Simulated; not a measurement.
# Li interstitial in LiBr: how the atoms around it move

A Li interstitial in LiBr, a crystal with space group Fm3̄m: neutral, in a supercell of 55 atoms whose total spin moment was set to 1 μB. The atoms were relaxed with PBE.

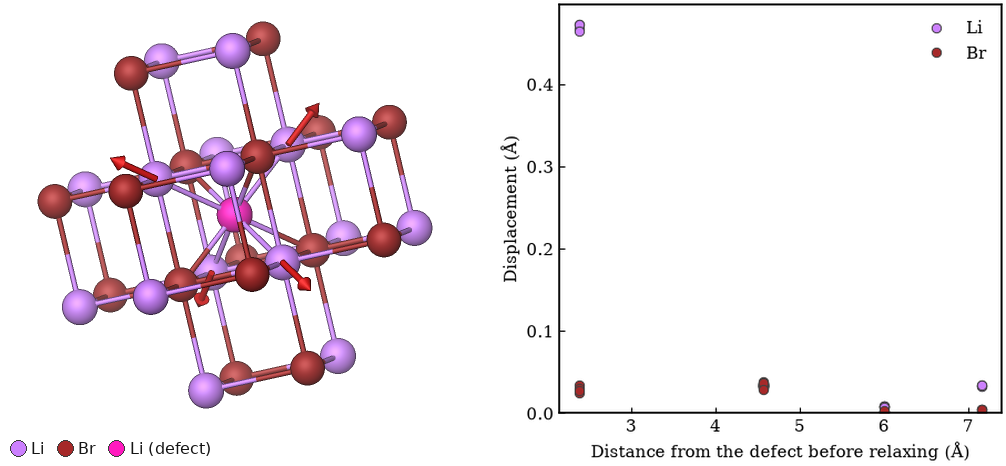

Left: the surroundings of the defect before relaxing, with arrows 3 times as long as the displacements. Right: how far each other atom moves.

The nearest neighbours of the Li atom are four Br and four Li. Their distance from it grows from 2.39 to 2.63 Å on average. They don't all do so alike: afterwards they lie between 2.41 and 2.86 Å away. The largest displacement of another atom is 0.47 Å; beyond 5.8 Å, half the shortest distance between a defect and its periodic image, no atom moves by more than 0.04 Å.

Measured cost: 48 s on 4 threads of Arm Neoverse V1, shared host (relaxation of atoms, PBE, spin-polarised, Li28Br27, 55 atoms, k-mesh 1×1×1, cutoff 420 eV).
